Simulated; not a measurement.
**Lattice dynamics of CeH2 (Fm-3m)**

Wanted: phonon frequencies of CeH2 (Fm-3m) and what follows from them.

Calculated with an electronic-structure code; DFT PBEsol, scalar-relativistic, plane waves, PAW.

In doubt: a part-filled 4f shell, where there is one, can sit in one of many states (steps 2, 3, 4, 6), so energies may not be the lowest and differences between runs may mislead; derivatives with an open 4f shell can jump between states (steps 2, 3, 4, 6), which bears on forces and vibrations; warnings of the run leave room for a lower electronic state (step 4), so energies may not be the lowest and differences between runs may mislead.

### 1. The structure

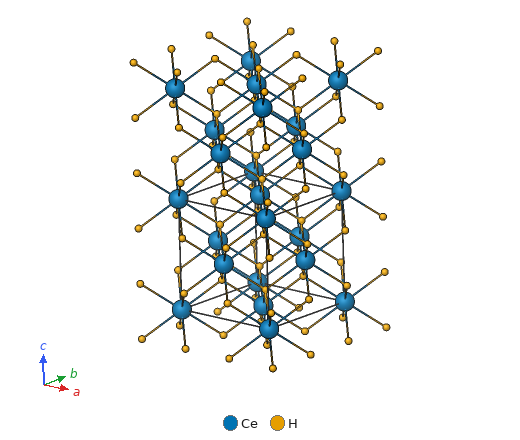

The starting structure, seen from a free direction (cerium blue, hydrogen orange). 1×1×2 cells are drawn. This picture shows the conventional cell, with its axes. Some periodic images of atoms are drawn too.

Structure file:

```cif
data_structure
_symmetry_space_group_name_H-M 'Fm-3m'
_symmetry_Int_Tables_number 225
_cell_length_a 5.5900
_cell_length_b 5.5900
_cell_length_c 5.5900
_cell_angle_alpha 90.000
_cell_angle_beta 90.000
_cell_angle_gamma 90.000
_cell_volume 174.68
loop_
_atom_site_label
_atom_site_type_symbol
_atom_site_symmetry_multiplicity
_atom_site_Wyckoff_symbol
_atom_site_fract_x
_atom_site_fract_y
_atom_site_fract_z
_atom_site_occupancy
Ce1 Ce 4 a 0.00000 0.00000 0.00000 1
H1 H 8 c 0.25000 0.75000 0.75000 1
```

### 2. A magnetic order at the starting cell, 3 atoms

Phonons depend on the magnetic state, so simple orders are compared first, at the starting cell. This run starts ferromagnetic.

input.yaml

```yaml
crystal:
  lattice:
    - [0.0, 2.795, 2.795]
    - [2.795, 0.0, 2.795]
    - [2.795, 2.795, 0.0]
  atoms:
    - { symbol: Ce, position: [0.0, 0.0, 0.0], spin: 1.0 }
    - { symbol: H, position: [0.25, 0.25, 0.25] }
    - { symbol: H, position: [0.75, 0.75, 0.75] }
kpoints:
  mp_grid: { grid: [10, 10, 10] }
hamiltonian:
  xc: pbesol
scf:
  occupations: { method: gaussian, width: 0.05 }
  max_iter: 100
output:
  forces: true
  stress: true
  eigenvalues: true
  populations: true
magnetization:
  spin_polarized: true
```

The run is started by

```console
> dft run input.yaml --threads 4 --pin off --max-ram 14336MiB --backend cpu --events-out ev --progress --plain --runs-dir out
```

Numbers of over 12 decimals in the logs are rounded to 6 here.

Log:

```text
Ce: projections on atomic orbitals take those of the free atom [Kr 4d10] 4f1 5s2 5p6 5d1 6s2, of charge +0.00 (hamiltonian.pseudopotentials.projection_atoms); the dataset's partial waves leave at most 1.4e-5 of an orbital's norm unspanned inside its sphere
band count auto-derived: 17 (N_el = 14.0; filled up to band 7; 12 by the electrons, moments and atoms)
[...]
k-point 46 ↓: bands = [... 3 lower, -7.6596, 5.5386, 6.1954, 8.9029, 10.0303, 10.2077, 10.2079, 10.2376, ... 6 higher]
--- Löwdin populations: 3 sites ---
  site symbol       q [e]    m [muB]
     0     Ce     11.6721     0.9253
     1      H      1.1491    -0.0078
     2      H      1.1491    -0.0078
  spilling = 0.002122 (of n_electrons = 14.000000)
[key lines of the parts left out:]
SCF converged after 11 iterations
Magnetization: 0.9174 μB (7.4587 up, 6.5413 down)
Free energy (F): -6517.518345 eV
Fermi energy:    9.577700 eV
P = ⅓ Tr σ = -6.2368 GPa (-62.368 kbar)
```

Elapsed: 9.8 s, on 4 threads of Intel Xeon Platinum 8488C (Sapphire Rapids), shared host; peak memory 0.67 GiB; 28 s of CPU time.

This step gave:

- magnetization: 0.9174 μB
- absolute magnetization: 0.9376 μB
- site moments: 0.7543, 0.002306, 0.002306 μB
- pressure: -6.237 GPa
- volume per atom: 14.56 Å³
- gap on the k-mesh: 0 eV

The cell carries a net spin moment of 0.92 μB and an absolute one of 0.94 μB.

### 3. A magnetic order at the starting cell, 6 atoms

Phonons depend on the magnetic state, so simple orders are compared first, at the starting cell. This run starts antiferromagnetic, q = (0.5, 0.5, 0.5).

System of this step: CeH2 (Fm-3m). It takes space group Fm-3m (No. 225, cubic). Conventional cell: a = 5.590 Å, b = 5.590 Å, c = 5.590 Å, α = 90.00°, β = 90.00°, γ = 90.00°. Nearest to Ce lie 8 H at 2.42 Å. Nearest to H lie 4 Ce at 2.42 Å. Farther neighbours are not listed.

input.yaml, the sections that differ from step 2:

```yaml
crystal:
  lattice:
    - [2.795, 0.0, -2.795]
    - [2.795, -2.795, 0.0]
    - [-2.795, -2.795, -5.59]
  atoms:
    - { symbol: Ce, position: [0.0, 0.5, 0.5], spin: -1.0 }
    - { symbol: Ce, position: [0.0, 0.0, 0.0], spin: 1.0 }
    - { symbol: H, position: [0.25, 0.375, 0.125] }
    - { symbol: H, position: [0.25, 0.875, 0.625] }
    - { symbol: H, position: [0.75, 0.125, 0.375] }
    - { symbol: H, position: [0.75, 0.625, 0.875] }
# kpoints, hamiltonian, scf, output, magnetization: as in step 2
```

Log:

```text
[...]
Crystal: 6 atoms, lattice volume = 87.338 Å³
Basis set: ecut = 420 eV, 1731 PW (Γ), exchange–correlation on 54×54×96 points (8 copies of the dense FFT grid, shifted against one another)
Bands: 33, of which v1, the nominal top of the filled ones, is band 14 counted from 1 (13 counted from 0)
Symmetry: 12 space group operations
[...]
k-point 115 ↓: bands = [... 10 lower, 6.1998, 6.2482, 9.0416, 9.0676, 9.6504, 9.6637, 9.6738, 9.7655, ... 15 higher]
--- Löwdin populations: 6 sites ---
  site symbol       q [e]    m [muB]
     0     Ce     11.6711    -0.9485
     1     Ce     11.6711     0.9486
     2      H      1.1493    -0.0048
     3      H      1.1493     0.0048
     4      H      1.1493     0.0048
     5      H      1.1493    -0.0048
  spilling = 0.002159 (of n_electrons = 28.000000)
[key lines of the parts left out:]
SCF converged after 17 iterations
Magnetization: 0.0000 μB (14.0000 up, 14.0000 down)
Free energy (F): -13035.040186 eV
Fermi energy:    9.588234 eV
P = ⅓ Tr σ = -6.1622 GPa (-61.622 kbar)
```

Wall time 24 s (4 threads); peak memory 0.86 GiB.

The cell carries a net spin moment of 0.00 μB and an absolute one of 1.90 μB, so the moments cancel.

### 4. A magnetic order at the starting cell, 6 atoms (run 2)

Phonons depend on the magnetic state, so simple orders are compared first, at the starting cell. This run starts antiferromagnetic, q = (0.5, 0.5, 0).

input.yaml, the sections that differ from step 3:

```yaml
crystal:
  lattice:
    - [2.795, -2.795, 0.0]
    - [-2.795, -2.795, 0.0]
    - [0.0, 0.0, -5.59]
  atoms:
    - { symbol: Ce, position: [0.5, 0.5, 0.5], spin: -1.0 }
    - { symbol: Ce, position: [0.0, 0.0, 0.0], spin: 1.0 }
    - { symbol: H, position: [0.5, 0.0, 0.25] }
    - { symbol: H, position: [0.0, 0.5, 0.75] }
    - { symbol: H, position: [0.5, 0.0, 0.75] }
    - { symbol: H, position: [0.0, 0.5, 0.25] }
kpoints:
  mp_grid: { grid: [8, 8, 6] }
# hamiltonian, scf, output, magnetization: as in step 3
```

Log:

```text
[...]
Crystal: 6 atoms, lattice volume = 87.338 Å³
Basis set: ecut = 420 eV, 1715 PW (Γ), exchange–correlation on 54×54×80 points (8 copies of the dense FFT grid, shifted against one another)
Bands: 33, of which v1, the nominal top of the filled ones, is band 14 counted from 1 (13 counted from 0)
Symmetry: 16 space group operations
[...]
k-point 59 ↓: bands = [... 10 lower, 5.8307, 5.8307, 8.8963, 8.9488, 9.4016, 9.6694, 9.6694, 9.8251, ... 15 higher]
--- Löwdin populations: 6 sites ---
  site symbol       q [e]    m [muB]
     0     Ce     11.6727    -0.7883
     1     Ce     11.6726     0.7882
     2      H      1.1488    -0.0000
     3      H      1.1488    -0.0000
     4      H      1.1488    -0.0000
     5      H      1.1488    -0.0000
  spilling = 0.002124 (of n_electrons = 28.000000)
[key lines of the parts left out:]
SCF converged after 27 iterations
Magnetization: -0.0000 μB (14.0000 up, 14.0000 down)
Free energy (F): -13035.002243 eV
Fermi energy:    9.571477 eV
P = ⅓ Tr σ = -6.1055 GPa (-61.055 kbar)
```

It took 17 s on 4 threads; peak memory 0.65 GiB; 59 s of CPU time.

The cell carries a net spin moment of 0.00 μB and an absolute one of 1.57 μB, so the moments cancel.

### 5. The orders compared

An antiferromagnetic start is carried into the relaxation if it ends more than 3 meV per atom below the ferromagnetic start.

Numbers from this step:

| Quantity | Value |
| --- | --- |
| start carried on | ferromagnetic |

Orders, by row:

```tsv
starting order	atoms	energy from the first start (meV/atom)	largest moment (μB)	gap on mesh (eV)	net moment of the cell (μB)	order kept
ferromagnetic	3	0	0.75	0	0.92	yes
antiferromagnetic, q = (0.5, 0.5, 0.5)	6	-1.6	0.75	0	0	yes
antiferromagnetic, q = (0.5, 0.5, 0)	6	5.8	0.69	0	0	yes
```

The start carried on is the ferromagnetic one.

### 6. Relaxation

The cell and atoms are relaxed, since residual forces and stress would shift the frequencies.

System of this step: CeH2 (Fm-3m). It takes space group Fm-3m (No. 225, cubic). The conventional cell has a = 5.590 Å, b = 5.590 Å, c = 5.590 Å, α = 90.00°, β = 90.00°, γ = 90.00°. Ce has 8 H at 2.42 Å nearest. H has 4 Ce at 2.42 Å nearest. Farther neighbours are not listed.

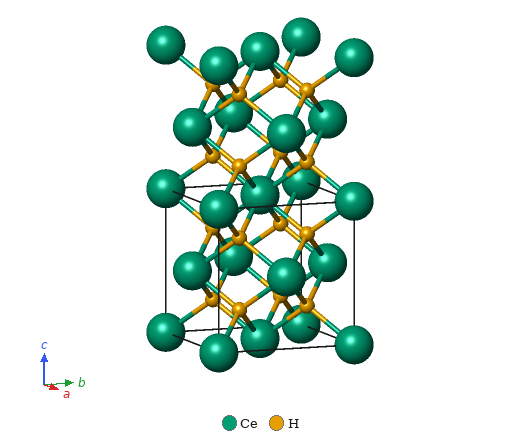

The cell of this step (cerium teal, hydrogen orange). 1×1×2 conventional cells are drawn. Some periodic images of atoms are drawn too.

input.yaml

```yaml
crystal:
  lattice:
    - [0.0, 2.795, 2.795]
    - [2.795, 0.0, 2.795]
    - [2.795, 2.795, 0.0]
  atoms:
    - { symbol: Ce, position: [0.0, 0.0, 0.0], spin: 0.88 }
    - { symbol: H, position: [0.25, 0.25, 0.25] }
    - { symbol: H, position: [0.75, 0.75, 0.75] }
kpoints:
  mp_grid: { grid: [14, 14, 14] }
hamiltonian:
  xc: pbesol
scf:
  occupations: { method: gaussian, width: 0.1 }
output:
  forces: true
  stress: true
  eigenvalues: true
  populations: true
  write_density: true
  write_potential: true
  elf: true
  volumetric_format: npy
magnetization:
  spin_polarized: true
relax:
  adjacent_minimum: "off"
  f_tol: 0.005
  max_steps: 80
  cell: { stress_tol: 0.05 }
```

Log:

```text
Warning: where an SCF of this run starts from atoms to list the orders of its open shells, Ce (site 0, from 0) starts with 0.97 μB on its 4f shell, in the place of the 0.88 μB that the deck gives it: an open f shell starts with all that it can hold by Hund's first rule. To start from spheres of the given moment, type scf.initial_density.shell_occupations: []
[...]
Crystal: 3 atoms, lattice volume = 43.669 Å³
Basis set: ecut = 420 eV, 869 PW (Γ), exchange–correlation on 54×54×54 points (8 copies of the dense FFT grid, shifted against one another)
Bands: 17, of which v1, the nominal top of the filled ones, is band 7 counted from 1 (6 counted from 0)
Symmetry: 48 space group operations
[...]
k-points: 104 of 2744
[...]
Starting moments: Σ|m| = 0.88 μB on 1 of 3 sites
[...]
SCF iter   1: F=—  HF=-6519.499504 eV  |F-HF|=—  |Δ(HF+E_count)|=         —  Δρ=8.98e-2 (↑8.39e-2 ↓8.98e-2)  dr2=8.60e0  dr2_m=2.70e-1  M=0.476 μB ∫|m|=0.482 μB  β_m=0.30  ethr=3.10e-3  ⟨swp⟩=5.4  Hψ=16423  notcnv=0
[...]
SCF iter  11: F=-6517.539209 eV  HF=-6517.539209 eV  |F-HF|=5.04e-9  |Δ(HF+E_count)|=   1.36e-8  Δρ=3.80e-6 (↑3.80e-6 ↓6.29e-7)  dr2=5.57e-9  dr2_m=1.57e-9  M=0.924 μB ∫|m|=0.944 μB  ethr=4.29e-11  ⟨swp⟩=8.6  Hψ=19776  notcnv=0
SCF 1 converged in 11 iterations: F = -6517.539209 eV  dr2 = 5.57e-9
[...]
relax step   1: F+E_penalty+E_count = -6517.53920853 eV  Δ(F+E_penalty+E_count) = +0.000e0 eV  max|allowed force component| = 2.409e-20 eV/Å  Δτ_max = 0.0000 Å  P = -6.065 GPa  Ω = 43.669 Å³  (11 SCF iters, dr2 threshold 1.00e-7 eV, accepted)
Crystal: 3 atoms, lattice volume = 37.589 Å³
Basis set: ecut = 420 eV, 725 PW (Γ), exchange–correlation on 54×54×54 points (8 copies of the dense FFT grid, shifted against one another)
[...]
SCF iter  10: F=-6517.626360 eV  HF=-6517.626360 eV  |F-HF|=1.86e-10  |Δ(HF+E_count)|=   1.39e-8  Δρ=5.51e-7 (↑5.51e-7 ↓2.46e-7)  dr2=2.09e-10  dr2_m=9.42e-12  M=0.608 μB ∫|m|=0.620 μB  ethr=1.51e-10  ⟨swp⟩=5.1  Hψ=15792  notcnv=0
SCF 2 converged in 10 iterations: F = -6517.626360 eV  dr2 = 2.09e-10
[...]
relax step   2: F+E_penalty+E_count = -6517.62635966 eV  Δ(F+E_penalty+E_count) = -8.715e-2 eV  max|allowed force component| = 6.505e-19 eV/Å  Δτ_max = 0.0000 Å  P = +2.731 GPa  Ω = 37.589 Å³  energy of the carried Pulay correction = +3.078e-3 eV  (10 SCF iters, dr2 threshold 3.00e-7 eV, accepted)
Crystal: 3 atoms, lattice volume = 39.287 Å³
Basis set: ecut = 420 eV, 749 PW (Γ), exchange–correlation on 54×54×54 points (8 copies of the dense FFT grid, shifted against one another)
[...]
SCF iter   9: F=-6517.637052 eV  HF=-6517.637052 eV  |F-HF|=4.72e-9  |Δ(HF+E_count)|=   1.58e-8  Δρ=3.50e-6 (↑3.50e-6 ↓4.24e-7)  dr2=5.27e-9  dr2_m=9.86e-10  M=0.705 μB ∫|m|=0.720 μB  ethr=7.16e-10  ⟨swp⟩=6.1  Hψ=15595  notcnv=0
SCF 3 converged in 9 iterations: F = -6517.637052 eV  dr2 = 5.27e-9
relax step   3: F+E_penalty+E_count = -6517.63705184 eV  Δ(F+E_penalty+E_count) = -1.069e-2 eV  max|allowed force component| = 9.216e-19 eV/Å  Δτ_max = 0.0000 Å  P = -0.427 GPa  Ω = 39.287 Å³  energy of the carried Pulay correction = +2.173e-3 eV  (9 SCF iters, dr2 threshold 3.00e-7 eV, accepted)
[...]
relax step   4: F+E_penalty+E_count = -6517.63751499 eV  Δ(F+E_penalty+E_count) = -4.632e-4 eV  max|allowed force component| = 8.975e-19 eV/Å  Δτ_max = 0.0000 Å  P = -0.025 GPa  Ω = 39.048 Å³  energy of the carried Pulay correction = +2.298e-3 eV  (8 SCF iters, dr2 threshold 3.00e-7 eV, accepted)
[...]
relax step   5: F+E_penalty+E_count = -6517.63574986 eV  Δ(F+E_penalty+E_count) = +1.765e-3 eV  max|allowed force component| = 9.818e-19 eV/Å  Δτ_max = 0.0000 Å  P = -0.061 GPa  Ω = 39.048 Å³  stress off target by 6.06e-2 GPa  SCF on the basis re-selected at this cell (its energy is not comparable with the rows above)  (8 SCF iters)
[...]
relax step   6: F+E_penalty+E_count = -6517.63577491 eV  Δ(F+E_penalty+E_count) = -2.505e-5 eV  max|allowed force component| = 9.698e-19 eV/Å  Δτ_max = 0.0000 Å  P = -0.002 GPa  Ω = 39.014 Å³  energy of the carried Pulay correction = +1.837e-5 eV  (7 SCF iters, dr2 threshold 9.18e-9 eV, accepted)
[...]
SCF iter   6: F=-6517.635758 eV  HF=-6517.635758 eV  |F-HF|=2.73e-12  |Δ(HF+E_count)|=  7.28e-12  Δρ=8.14e-8 (↑8.14e-8 ↓1.19e-8)  dr2=2.84e-12  dr2_m=5.29e-13  M=0.689 μB ∫|m|=0.704 μB  ethr=1.00e-12  ⟨swp⟩=4.4  Hψ=12837  notcnv=0
SCF 7 converged in 6 iterations: F = -6517.635758 eV  dr2 = 2.84e-12
relax step   7: F+E_penalty+E_count = -6517.63575770 eV  Δ(F+E_penalty+E_count) = +1.721e-5 eV  max|allowed force component| = 9.035e-19 eV/Å  Δτ_max = 0.0000 Å  P = -0.002 GPa  Ω = 39.014 Å³  stress off target by 1.99e-3 GPa  SCF on the basis re-selected at this cell (its energy is not comparable with the rows above)  (6 SCF iters)
[...]
SCF converged after 6 iterations
Magnetization: 0.6893 μB (7.3447 up, 6.6553 down)
Absolute magnetization: 0.7036 μB (∫|ρ↑−ρ↓|, with the PAW one-centre terms)
[...]
Per-site moments (μB) at R_I (Å): [(0.580657, 0.961653), (0.00134375, 0.961653), (0.00134375, 0.961653)]
Free energy (F): -6517.635758 eV
[...]
Internal energy: -6517.594555 eV  (E = F + TS)
E sigma→0 (E₀):  -6517.615156 eV
Entropy (-TS):   -0.041203 eV (-13.734 meV/atom)
Fermi energy:    10.962130 eV
[...]
--- Stress (GPa, compression-positive) ---
       -0.001994      -0.000000      -0.000000
       -0.000000      -0.001994      -0.000000
       -0.000000      -0.000000      -0.001994
  P = ⅓ Tr σ = -0.0020 GPa (-0.020 kbar)
--- Band table (eV; the first three rows and the last of 208) ---
  k-point 0 ↑: bands = [... 3 lower, -6.0429, 4.2255, 8.2998, 11.0707, 11.0707, 11.0707, 11.3653, 11.3653, ... 6 higher]
  k-point 1 ↑: bands = [... 3 lower, -6.0501, 4.3582, 8.1413, 11.0571, 11.0760, 11.0760, 11.3020, 11.3020, ... 6 higher]
  k-point 2 ↑: bands = [... 3 lower, -6.0702, 4.7137, 7.7921, 11.0206, 11.0920, 11.0920, 11.2042, 11.2042, ... 6 higher]
  k-point 103 ↓: bands = [... 3 lower, -6.2113, 6.8324, 7.4583, 10.1566, 11.2899, 11.5132, 11.5170, 11.5855, ... 6 higher]
--- Relaxed structure (5 steps of the walk, 5 accepted, 2 SCFs on fresh bases) ---
  F+E_penalty+E_count = -6517.63575770 eV   max|allowed force component| = 9.035e-19 eV/Å   (the final SCF, on the basis selected at the relaxed cell)
  cell:  # Å, volume = 39.0140 Å³
    - [0, 2.691929, 2.691929]
    - [2.691929, 0, 2.691929]
    - [2.691929, 2.691929, 0]
  atoms:
    - { symbol: Ce, position: [0, 0, 0] }
    - { symbol: H, position: [0.25, 0.25, 0.25] }
    - { symbol: H, position: [0.75, 0.75, 0.75] }
--- Löwdin populations: 3 sites ---
  site symbol       q [e]    m [muB]
     0     Ce     11.7506     0.6968
     1      H      1.1105    -0.0056
     2      H      1.1105    -0.0056
  spilling = 0.002034 (of n_electrons = 14.000000)
```

The job ended after 17 s (4 threads; peak memory 0.5 GiB).

The steps of the relaxation:

```tsv
step	energy less that of the first step (eV)	largest force component (eV/Å)	pressure (GPa)	volume (Å³)
1	0.0000	0.0000	-6.07	43.67
2	-0.0872	0.0000	2.73	37.59
3	-0.0978	0.0000	-0.43	39.29
4	-0.0983	0.0000	-0.02	39.05
5*	-0.0965	0.0000	-0.06	39.05
6	-0.0966	0.0000	0.00	39.01
7*	-0.0965	0.0000	0.00	39.01
```

Relaxation steps marked * repeat the geometry before them on a plane-wave basis chosen anew for their cell, so energy and pressure can jump there.

The run keeps the 48 symmetry operations that it works with, so distortions that break them were not tested.

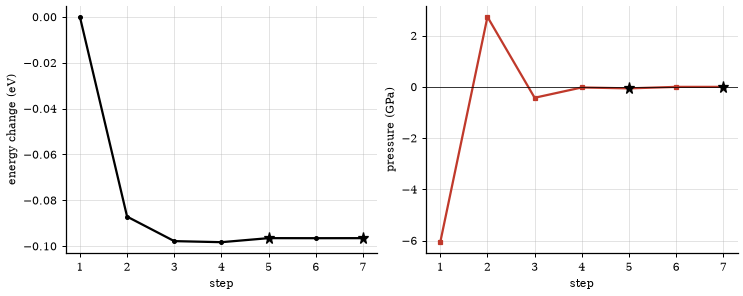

Energy and pressure along the relaxation. Stars mark steps on a basis chosen anew.

```tsv
conventional cell, symmetrised	before	after	change
a (Å)	5.590	5.384	-3.7 %
b (Å)	5.590	5.384	-3.7 %
c (Å)	5.590	5.384	-3.7 %
volume (Å³/atom)	14.56	13.00	-10.7 %
```

The relaxed structure:

```xyz
3
Lattice="0.0000 2.6919 2.6919 2.6919 0.0000 2.6919 2.6919 2.6919 0.0000" Properties=species:S:1:pos:R:3 pbc="T T T"
Ce    0.0000    0.0000    0.0000
H     1.3460    1.3460    1.3460
H     4.0379    4.0379    4.0379
```

Numbers from this step:

```yaml
magnetization: 0.6893 μB
absolute_magnetization: 0.7036 μB
site_moments: 0.5807, 0.001344, 0.001344 μB
pressure: -0.001994 GPa
volume_per_atom: 13.00 Å³
```

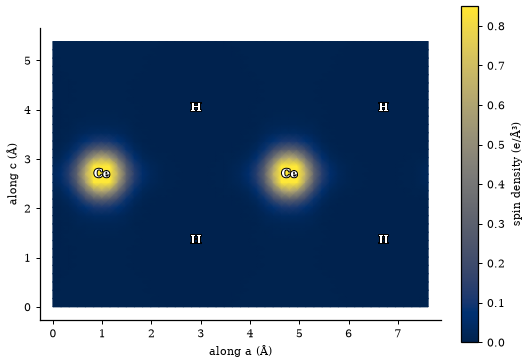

Spin density in the ac plane of a cell with a along [110], b along [-110] and c along [001] of the cube at fractional y = 0.000, with atoms of Ce and H within 0.2 Å of it. The map starts off the cell's origin, so that atoms lie inside it.

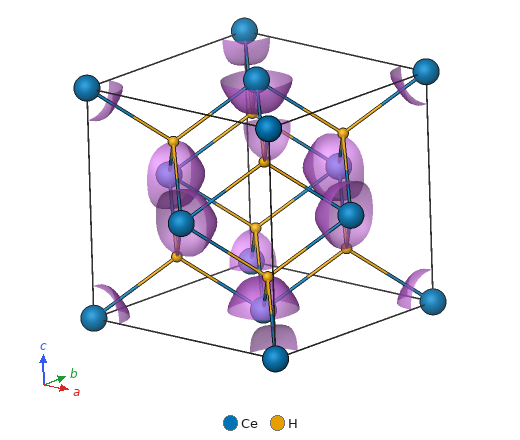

Surface of spin density = 0.066 e/Å³, which holds about 70 % of the integral of its size.

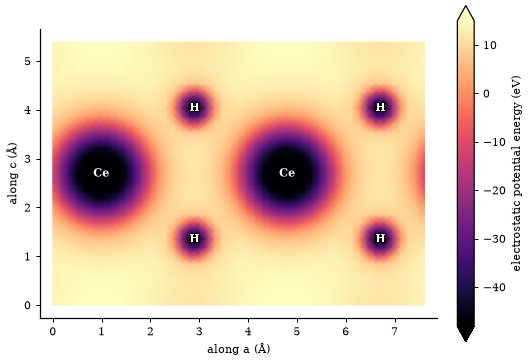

Electrostatic potential energy in the ac plane of a cell with a along [110], b along [-110] and c along [001] of the cube at fractional y = 0.000, with atoms of Ce and H within 0.2 Å of it. With pseudopotentials it is smooth inside the atoms' cores, unlike the true potential. The map starts off the cell's origin, so that atoms lie inside it.

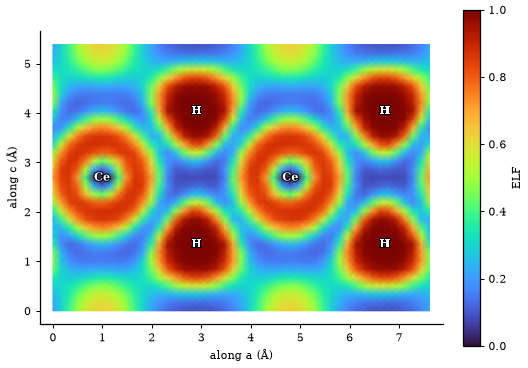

ELF in the ac plane of a cell with a along [110], b along [-110] and c along [001] of the cube at fractional y = 0.000, with atoms of Ce and H within 0.2 Å of it. It is the smooth field of the valence electrons, not physical close to the nuclei. The map starts off the cell's origin, so that atoms lie inside it.

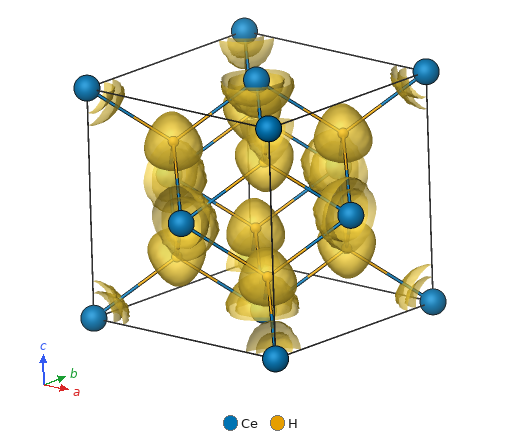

Surface of ELF = 0.85.

In this step the volume went from 14.56 to 13.00 Å³/atom.

(Part 1 of 3 ends here.)

[Logs are printed without paths, hosts, clocks, repeated set-up lines and the standing remarks that a program may print on its own settings, such as how far it seeks lower states.]

[Hosts, paths, dates, database ids (printed as entryN), source tags and the programs' standing remarks are cut or masked in the printed files.]
